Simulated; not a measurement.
# AlN (Fm-3m): phonons and vibrational spectra, part 2 of 2

Wanted: vibrations and spectra of AlN (Fm-3m); the cell is already relaxed. After the zone centre comes a 4×4×4 q mesh on a 12×12×12 k mesh.

DFT LDA, scalar-relativistic, plane waves, PAW; PAW set soft_1.

So far. Step 2 (Modes at Γ): Before it was imposed, the acoustic sum rule was missed by 2.0e-4 eV/Å² and the charge sum rule by 2.7e-6 e. Small misses are needed for a sound result but don't prove that mesh and cutoff are converged. The lowest optical mode is real, 478 cm⁻¹.

## Step 3: Phonons on a q mesh

Stability and thermal properties need the whole zone. Linear response on a 4×4×4 q mesh gives force constants as far as a supercell of that size would, and the tensors from the zone-centre run are typed in so that the long-range dipole term is interpolated apart.

input.yaml reads:

```yaml
crystal:
  lattice:
    - [0.0, 2.0050964203, 2.0050964203]
    - [2.0050964203, 0.0, 2.0050964203]
    - [2.0050964203, 2.0050964203, 0.0]
  atoms:
    - { symbol: Al, position: [0.5, 0.5, 0.5] }
    - { symbol: "N", position: [0.0, 0.0, 0.0] }
kpoints:
  mp_grid: { grid: [12, 12, 12] }
hamiltonian:
  xc: lda
  pseudopotentials: { kind: paw, paw: { folder: soft_1 }, xc_functional: pbe }
scf:
  occupations: { method: fixed }
output:
  eigenvalues: true
phonons:
  method: dfpt
  qmesh: [4, 4, 4]
  temperatures: { t_max: 1000, t_step: 50 }
  qpath:
    path:
      - [[0.0, 0.0, 0.0], [0.5, 0.0, 0.5], [0.625, 0.25, 0.625]]
      - [[0.375, 0.375, 0.75], [0.0, 0.0, 0.0], [0.5, 0.5, 0.5], [0.5, 0.25, 0.75], [0.5, 0.0, 0.5]]
    npoints: 10
  non_analytic_term:
    high_frequency_dielectric_tensor: [[5.0367, 0.0, 0.0], [0.0, 5.0367, 0.0], [0.0, 0.0, 5.0367]]
    born_effective_charges:
      - { species: Al, tensor: [[2.9538, 0.0, 0.0], [0.0, 2.9538, 0.0], [0.0, 0.0, 2.9538]] }
      - { species: "N", tensor: [[-2.9538, 0.0, 0.0], [0.0, -2.9538, 0.0], [0.0, 0.0, -2.9538]] }
    source: "zone-centre run at this cell"
```

The run is started by

```
> dft run input.yaml --threads 4 --pin off --max-ram 10240MiB --backend cpu --events-out ev --progress --plain --runs-dir out
```

Numbers of over 12 decimals in the logs are rounded to 6 here.

Log:

```text
[...]
Crystal: 2 atoms, lattice volume = 16.123 Å³
Basis set: ecut = 420 eV, 331 PW (Γ), exchange–correlation on 40×40×40 points (8 copies of the dense FFT grid, shifted against one another)
Bands: 8, of which v1, the nominal top of the filled ones, is band 4 counted from 1 (3 counted from 0)
Symmetry: 48 space group operations
k-points: 72 of 1728
[...]
SCF iter   1: F=—  HF=-890.756167 eV  |F-HF|=—  |Δ(HF+E_count)|=         —  Δρ=1.31e-1  dr2=3.08e0  ethr=3.10e-3  ⟨swp⟩=4.0  Hψ=3634  notcnv=0  defer=99
[...]
SCF iter   7: F=-889.663327 eV  HF=-889.663327 eV  |F-HF|=2.39e-12  |Δ(HF+E_count)|=  3.37e-10  Δρ=2.50e-7  dr2=5.66e-12  ethr=1.00e-12  ⟨swp⟩=5.1  Hψ=3432  notcnv=0
SCF 1 converged in 7 iterations: F = -889.663327 eV  dr2 = 5.66e-12
[...]
NSCF: frozen V_eff on 72 k-points
[...]
DFPT response loops at q = (0, 0, 0) (fractional): preconditioner auto → none (the input reference at scf.mixing.eps_inf says where Resta's filter doesn't serve); β = 0.50; Broyden in place of MSR1
[...]
SCF converged after 7 iterations
Free energy (F): -889.663327 eV
[...]
Internal energy: -889.663327 eV  (E = F + TS)
E sigma→0 (E₀):  -889.663327 eV
Fermi energy:    11.282477 eV
[...]
--- Band table (eV; the first three rows and the last of 72) ---
[...]
--- Phonons (Γ-DFPT): 2 representative perturbations + reference (Σ response iterations 7) ---
  ASR residual: 1.761e-4 → 0.000e0 eV/Å²; symmetrization residual: 5.374e-7 eV/Å²
  ASR residual per site (eV/Å²): 3.07e-5 1.76e-4
  Γ frequencies (cm⁻¹): 0.00 0.00 0.00 478.11 478.11 478.11
--- Phonons (arbitrary-q DFPT): 8 irreducible q on the 4×4×4 mesh ---
  q = [0.0000, 0.0000, 0.0000] (star 1, of the zone-centre solve; hermiticity 1.39e-7, symmetrization 1.39e-14): -0.00 0.00 0.00 478.11 478.11 478.11
  q = [0.0000, 0.0000, 0.2500] (star 8, 2 solved perturbations on 936 of 1728 k-point pairs; hermiticity 5.02e-8, symmetrization 1.36e-14): 219.85 219.85 435.14 476.49 476.49 861.46
[...]
q = [0.0000, 0.2500, 0.2500] (star 6, 4 solved perturbations in 1608 linear systems a pass and spin channel, the states on 510 of 1728 k-point pairs; hermiticity 1.12e-7, symmetrization 8.03e-15): 273.95 273.95 390.06 534.45 534.45 791.08
[...]
sum rule: each row above includes the acoustic sum rule's correction from the zone centre's row sums; it moved no ω² by more than (1.85 cm⁻¹)²
  mesh force constants: q→R imaginary residual 1.76e-18; ASR residual 1.761e-4 → 0.000e0 eV/Å²; symmetrization residual 1.776e-14 eV/Å²
  interpolated dispersion: 63 rows × 6 modes
  density of states and harmonic sums: on the 28×28×28 q-mesh, interpolated from the force constants of a 4×4×4 supercell (with the dipole–dipole term of supplied tensors)
  largest difference from the sums on the solved wave vectors: F 6.21e-3 eV, S 1.04e-5 and C_V 3.91e-6 eV/K
  zero-point energy: 0.185724 eV/cell   skipped modes (ω ≤ 0): 3   left out of the sums: 2.28e-5 of the cell's modes: C_V's classical limit lies that fraction below 3 k_B per atom; for a crystal, a wire or a layer, F and S can be off by more, and a phonons.interpolated_qmesh denser along its periods is the remedy for the sampling
```

Elapsed: 34 s, on 4 threads of Arm Neoverse V1, shared host; peak memory 0.77 GiB; 2.2 min of CPU time.

Numbers from this step:

```yaml
sum_rule_residual_before_enforcement: 1.76e-4 eV/Å²
lowest_frequency_on_the_path: 0 cm⁻¹
highest_frequency_on_the_path_or_at_a_solved_wavevector: 895.5 cm⁻¹
mean_frequency: 499.3 cm⁻¹
debye_temperature_second_moment: 976 K
logarithmic_mean_frequency: 470.5 cm⁻¹
lowest_mode_on_the_q_mesh_acoustic_modes_at_gamma_apart: 219.8 cm⁻¹
zero_point_energy_per_atom: 92.86 meV
heat_capacity_at_300_k: 15.81 J/(mol atoms K)
vibrational_entropy_at_300_k: 10.11 J/(mol atoms K)
```

Frequencies (cm⁻¹) solved at each irreducible wavevector; negative means imaginary. Frequencies by wavevector, by row:

```csv
q in reciprocal lattice units,star,mode 1,mode 2,mode 3,mode 4,mode 5,mode 6
0 0 0,1,0,0,0,478.1,478.1,478.1
0 0 0.25,8,219.8,219.8,435.1,476.5,476.5,861.5
0 0 -0.5,4,310.8,310.8,459.7,459.7,688.5,764
0 0.25 0.25,6,273.9,273.9,390.1,534.5,534.5,791.1
0 0.25 -0.5,24,322.9,372.2,520,532.5,610.9,739.1
0 0.25 -0.25,12,293.8,378.7,480.6,511.8,616.1,766.7
0 -0.5 -0.5,3,334.3,334.3,476.2,581.3,581.3,731.6
0.25 -0.5 -0.25,6,398.2,425.9,425.9,608.8,673.5,673.5
```

Interpolated from a 4×4×4 q mesh, with the LO-TO term (at Γ the limit along the path; where Γ stands inside the path, tables give the limit on arrival). Phonon branches along the path, in cm⁻¹:

| point | branch 1 | branch 2 | branch 3 | branch 4 | branch 5 | branch 6 |
| --- | --- | --- | --- | --- | --- | --- |
| Γ | 0 | 0 | 0 | 478 | 478 | 896 |
| X | 334 | 334 | 476 | 581 | 581 | 732 |
| U | 339 | 449 | 450 | 543 | 670 | 708 |
| jump to K | 339 | 449 | 450 | 543 | 670 | 708 |
| Γ | 0 | 0 | 0 | 478 | 478 | 896 |
| L | 311 | 311 | 460 | 460 | 688 | 764 |
| W | 398 | 426 | 426 | 609 | 674 | 674 |
| X | 334 | 334 | 476 | 581 | 581 | 732 |

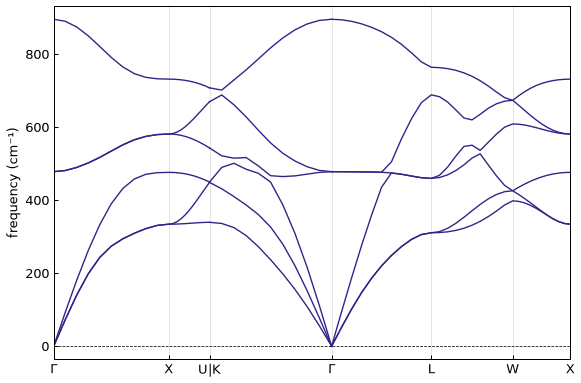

Phonon branches along the path.

The phonon density of states has structure finer than the step of the table below, so its rows give means over 50 cm⁻¹, whole bins alone (the curve runs from 5 to 895 cm⁻¹). Peaks (cm⁻¹: height): 335.0: 0.0211, 475.0: 0.0275, 725.0: 0.0117.

Tetrahedra on a 28×28×28 mesh, mean over bins of 10 cm-1. Interpolated from a 4×4×4 q mesh. Phonon density of states against wavenumber; means over each step:

```
wavenumber (cm⁻¹)  phonon density of states (1/cm⁻¹/cell)
               50                                  6.9e-5
              100                                  3.1e-4
              150                                  8.3e-4
              200                                 0.00188
              250                                 0.00428
              300                                  0.0125
              350                                  0.0150
              400                                 0.00709
              450                                 0.00839
              500                                  0.0202
              550                                  0.0141
              600                                 0.00898
              650                                 0.00610
              700                                 0.00459
              750                                 0.00900
              800                                 0.00414
              850                                 0.00225
```

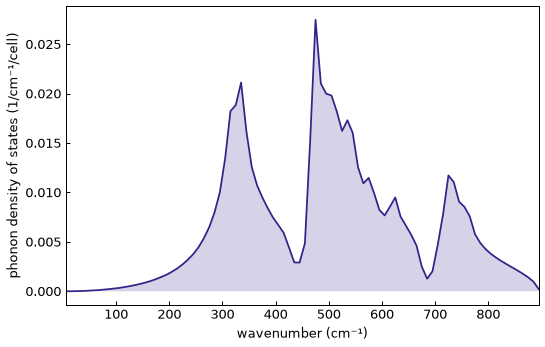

Phonon density of states, plotted against wavenumber.

The partial phonon density of states has structure finer than the step of the table below, so its rows give means over 50 cm⁻¹, whole bins alone (the curve runs from -10 to 931 cm⁻¹). Peaks (cm⁻¹: height): Al 333.3: 0.0191, 475.3: 0.0121; N 487.2: 0.0128, 729.8: 0.0111.

Phonopy on the run's constants, 21x21x21 mesh, Gaussian sigma 6.7 cm-1. Interpolated from a 4×4×4 q mesh. The partial phonon density of states by wavenumber; means over each step; values in 1/cm⁻¹/cell:

```
wavenumber (cm⁻¹)       Al        N
               50   5.0e-5   2.5e-5
              100   2.1e-4   9.9e-5
              150   5.9e-4   2.5e-4
              200  0.00145   4.6e-4
              250  0.00358   7.2e-4
              300   0.0116   8.9e-4
              350   0.0142   6.5e-4
              400  0.00672   3.7e-4
              450  0.00555  0.00319
              500  0.00787   0.0120
              550  0.00323   0.0109
              600  0.00150  0.00749
              650  0.00107  0.00493
              700   1.2e-4  0.00464
              750   5.5e-4  0.00834
              800   9.4e-4  0.00323
              850   7.0e-4  0.00154
              900   1.4e-4   2.7e-4
```

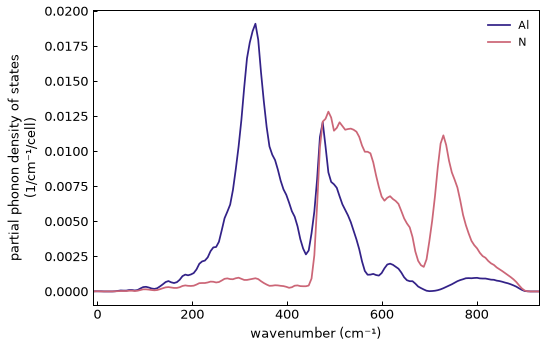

Partial phonon density of states against wavenumber.

Second derivatives of the energy by pair, one row for each kind of neighbour of each atom listed. Each entry sums the pair over the periodic images of the supercell that the q mesh stands for, and in a polar crystal it holds the long-range dipole part too. Force constants by pair, by row:

```
atom  neighbour  distance (Å)  third of the trace (eV/Å²)  along the pair's line (eV/Å²)
 Al1     itself             0                       17.73                              –
 Al1          N         2.005                      -2.035                         -2.004
 Al1         Al         2.836                     -0.1712                         -3.659
 Al1          N         3.473                     -0.0901                          0.912
 Al1         Al          4.01                     -0.6335                         -1.535
 Al1          N         4.484                       0.114                         0.7024
 Al1         Al         4.911                     -0.0651                        -0.4864
 Al1         Al         5.671                      0.0843                        -0.4855
 Al1          N         6.015                      0.0665                         0.2887
  N2     itself             0                       19.09                              –
  N2         Al         2.005                      -2.035                         -2.004
  N2          N         2.836                     -0.5847                         -3.051
  N2         Al         3.473                     -0.0901                          0.912
  N2          N          4.01                      0.0103                        -0.4506
  N2         Al         4.484                       0.114                         0.7024
  N2          N         4.911                     -0.0671                        -0.3836
  N2          N         5.671                     -0.3103                         -1.075
  N2         Al         6.015                      0.0665                         0.2887
```

Harmonic thermodynamic functions per atom, from the density of states. Interpolated from a 4×4×4 q mesh. Thermodynamic functions, by row:

```csv
T (K),F_vib (meV/atom),S (J/mol-atom/K),C_V (J/mol-atom/K)
0,92.86,0,0
50,92.86,0.056,0.212
100,92.7,0.733,2.437
200,90.05,4.809,10.22
300,82.33,10.11,15.81
400,69.2,15.14,19
500,51.15,19.59,20.84
600,28.78,23.5,21.97
700,2.6,26.95,22.7
800,-26.95,30.01,23.2
900,-59.51,32.77,23.54
1000,-94.78,35.26,23.8
```

Harmonic mean-square displacement, third of the trace. Interpolated from a 4×4×4 q mesh. Mean square displacements, by row:

```
T (K)  Al1 U_eq (Å²)  N2 U_eq (Å²)
    0        0.00172       0.00218
  100        0.00179       0.00223
  300        0.00272       0.00279
  600        0.00475       0.00435
```

Symmetry leaves 8 wavevectors to solve. The lowest mode among them, the acoustic zeros apart, lies at q = (0, 0, 0.25) and is real, 220 cm⁻¹.

## Step 4: The same by displaced supercells

Finite displacements in a 2×2×2 supercell give force constants from forces alone. They are exact at the wavevectors that the supercell holds, where they check the linear-response result.

Edit input.yaml of step 3 so:

```diff
@@ -18,4 +18,4 @@
 phonons:
-  method: dfpt
-  qmesh: [4, 4, 4]
+  method: fd
+  supercell: [2, 2, 2]
   temperatures: { t_max: 1000, t_step: 50 }
```

Log:

```text
[...]
Crystal: 16 atoms, lattice volume = 128.981 Å³
Basis set: ecut = 420 eV, 2565 PW (Γ)
Bands: 48, of which v1, the nominal top of the filled ones, is band 32 counted from 1 (31 counted from 0)
Symmetry: 384 space group operations
k-points: 16 of 216
[...]
SCF iter   1: F=—  HF=-7117.306616 eV  |F-HF|=—  |Δ(HF+E_count)|=         —  Δρ=1.75e-7  dr2=2.27e-11  ethr=1.00e-12  ⟨swp⟩=3.0  Hψ=1904  notcnv=0
[...]
SCF iter   2: F=-7117.306616 eV  HF=-7117.306616 eV  |F-HF|=1.82e-12  |Δ(HF+E_count)|=  9.09e-13  Δρ=7.27e-8  dr2=1.96e-12  ethr=1.00e-12  ⟨swp⟩=3.2  Hψ=1842  notcnv=0
SCF 1 converged in 2 iterations: F = -7117.306616 eV  dr2 = 1.96e-12
[...]
Symmetry: 8 space group operations
k-points: 30 of 216 (time reversal used)
iter 1 solved again at ethr=6.72e-8 eV; its pass at ethr=3.10e-3 eV (dr2=4.30e-5 eV) is discarded
[...]
SCF iter   7: F=-7117.306562 eV  HF=-7117.306562 eV  |F-HF|=9.09e-13  |Δ(HF+E_count)|=  1.82e-12  Δρ=1.72e-8  dr2=2.55e-13  ethr=1.00e-12  ⟨swp⟩=4.8  Hψ=4611  notcnv=0
SCF 2 converged in 7 iterations: F = -7117.306562 eV  dr2 = 2.55e-13
[...]
SCF iter   6: F=-7117.306559 eV  HF=-7117.306559 eV  |F-HF|=9.09e-13  |Δ(HF+E_count)|=  1.71e-10  Δρ=3.87e-8  dr2=1.75e-12  ethr=1.00e-12  ⟨swp⟩=3.9  Hψ=6002  notcnv=0
SCF 3 converged in 6 iterations: F = -7117.306559 eV  dr2 = 1.75e-12
[...]
SCF converged after 2 iterations
Free energy (F): -7117.306616 eV
[...]
Internal energy: -7117.306616 eV  (E = F + TS)
E sigma→0 (E₀):  -7117.306616 eV
Fermi energy:    11.282475 eV
[...]
--- Band table (eV; the first three rows and the last of 16) ---
  k-point 0: bands = [... 28 lower, 10.1500, 11.2825, 11.2825, 11.2825, 15.9937, 15.9937, 15.9937, 16.4267, ... 12 higher]
  k-point 1: bands = [... 28 lower, 10.2144, 10.5587, 11.1916, 11.1916, 16.3231, 16.3231, 16.3231, 17.0930, ... 12 higher]
  k-point 2: bands = [... 28 lower, 10.3966, 10.3966, 10.9564, 10.9564, 16.9652, 16.9652, 16.9652, 17.9818, ... 12 higher]
  k-point 15: bands = [... 28 lower, 9.8673, 9.8673, 10.1911, 10.1911, 19.2835, 19.2835, 19.3257, 19.3257, ... 12 higher]
--- Phonons: 2 displaced members + reference (amplitude 0.0025 Å, Σ member SCF iterations 13) ---
  symmetry images taken by strict's conditions (phonons.symmetry_images: auto; settled by no image being taken that strict refuses); asymmetry of the core-correction force 3.8e-15 eV/Å at the most on a site, 2.7e-14 eV/Å summed over every site of the supercell
  ASR residual: 2.010e-4 → 0.000e0 eV/Å²; symmetrization residual: 1.236e-4 eV/Å²
  largest component of a force at the reference: 2.6e-28 eV/Å
  ASR residual per site (eV/Å²): 7.88e-5 2.01e-4
  Γ frequencies (cm⁻¹): 0.00 0.00 0.00 478.13 478.13 478.13
[...]
```

Elapsed: 7.9 s, on 4 threads; peak memory 0.52 GiB; 30 s of CPU time.

This step gave:

| Quantity | Value |
| --- | --- |
| atoms in the supercell | 16 |
| sum-rule residual before enforcement | 2.01e-4 eV/Å² |

Interpolated from a 2×2×2 supercell, rough between the solved points, with the LO-TO term (at Γ the limit along the path; where Γ stands inside the path, tables give the limit on arrival). Phonon branches along the path, in cm⁻¹:

| point | branch 1 | branch 2 | branch 3 | branch 4 | branch 5 | branch 6 |
| --- | --- | --- | --- | --- | --- | --- |
| Γ | 0 | 0 | 0 | 478 | 478 | 896 |
| X | 334 | 334 | 476 | 581 | 581 | 732 |
| U | 309 | 462 | 472 | 548 | 632 | 678 |
| jump to K | 309 | 462 | 472 | 548 | 632 | 678 |
| Γ | 0 | 0 | 0 | 478 | 478 | 896 |
| L | 311 | 311 | 460 | 460 | 688 | 764 |
| W | 401 | 434 | 434 | 573 | 646 | 646 |
| X | 334 | 334 | 476 | 581 | 581 | 732 |

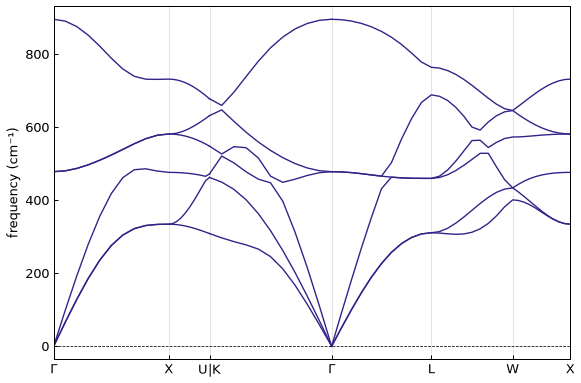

Phonon branches along the path.

The phonon density of states has structure finer than the step of the table below, so its rows give means over 50 cm⁻¹, whole bins alone (the curve runs from 5 to 895 cm⁻¹). Peaks (cm⁻¹: height): 305.0: 0.0239, 485.0: 0.0235, 555.0: 0.0220, 725.0: 0.00872.

Tetrahedra on a 26×26×26 mesh, mean over bins of 10 cm-1. Interpolated from a 2×2×2 supercell, rough between the solved points. The phonon density of states by wavenumber; means over each step:

| wavenumber (cm⁻¹) | phonon density of states (1/cm⁻¹/cell) |
| --- | --- |
| 50 | 7.4e-5 |
| 100 | 3.3e-4 |
| 150 | 8.2e-4 |
| 200 | 0.00177 |
| 250 | 0.00426 |
| 300 | 0.0156 |
| 350 | 0.0111 |
| 400 | 0.00679 |
| 450 | 0.00972 |
| 500 | 0.0198 |
| 550 | 0.0175 |
| 600 | 0.00976 |
| 650 | 0.00350 |
| 700 | 0.00668 |
| 750 | 0.00601 |
| 800 | 0.00356 |
| 850 | 0.00225 |

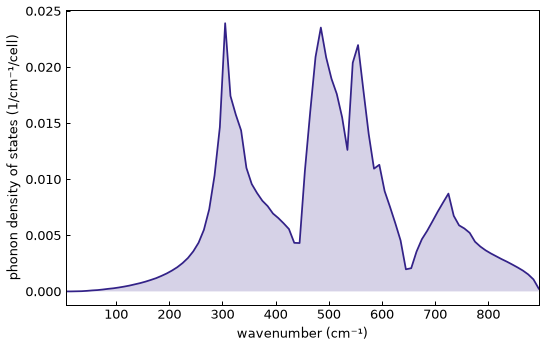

Phonon density of states against wavenumber.

At Γ the two methods differ by at most 0.0 cm⁻¹.

## Step 5: What came out

```json
{
 "space group (within 0.01 Å)": "Fm-3m",
 "volume per atom": "8.06 Å³",
 "gap on the k-mesh": "4.71 eV",
 "highest optical mode at the zone centre (no LO-TO term)": "478 cm⁻¹",
 "top of the zone-centre spectrum with the field": "896 cm⁻¹",
 "lowest optical zone-centre mode": "478 cm⁻¹",
 "mean high-frequency dielectric constant": "5.04",
 "mean static dielectric constant": "17.7",
 "largest Born charge (third of the trace)": "2.95 e",
 "lowest mode on the q mesh (acoustic modes at Γ apart)": "220 cm⁻¹",
 "highest frequency on the path or at a solved wavevector": "896 cm⁻¹",
 "zero-point energy per atom": "92.9 meV",
 "heat capacity at 300 K": "15.8 J/(mol atoms K)",
 "vibrational entropy at 300 K": "10.1 J/(mol atoms K)",
 "Debye temperature (second moment)": "976 K",
 "imaginary modes on the 4×4×4 q mesh": "none"
}
```

What this shows: The structure is a minimum as far as tested: no mode is imaginary at the 8 irreducible wavevectors of the 4×4×4 mesh, and the softest away from the acoustic zeros lies at 220 cm⁻¹. Without the field, the optical modes at Γ form one degenerate level at 478 cm⁻¹. The highest mode in this list at Γ, 478.1 cm⁻¹, has its largest share on N (66 % of the kinetic energy). With the macroscopic field of the longitudinal modes the top of the zone-centre spectrum lies at 896 cm⁻¹, against 478 cm⁻¹ without it. Lattice motion raises the mean dielectric constant from 5.037 to 17.67. The strongest infrared line is at 478 cm⁻¹. Finite displacements and linear response differ by 0.0 cm⁻¹ in the highest zone-centre mode. The PAW files were made for PBE and serve the other functionals too. These are harmonic frequencies at zero temperature: anharmonic shifts, linewidths and thermal expansion are left out.

[Logs are printed without paths, hosts, clocks, repeated set-up lines and the standing remarks that a program may print on its own settings, such as how far it seeks lower states.]

[Hosts, paths, dates, database ids (printed as entryN), source tags and the programs' standing remarks are cut or masked in the printed files.]
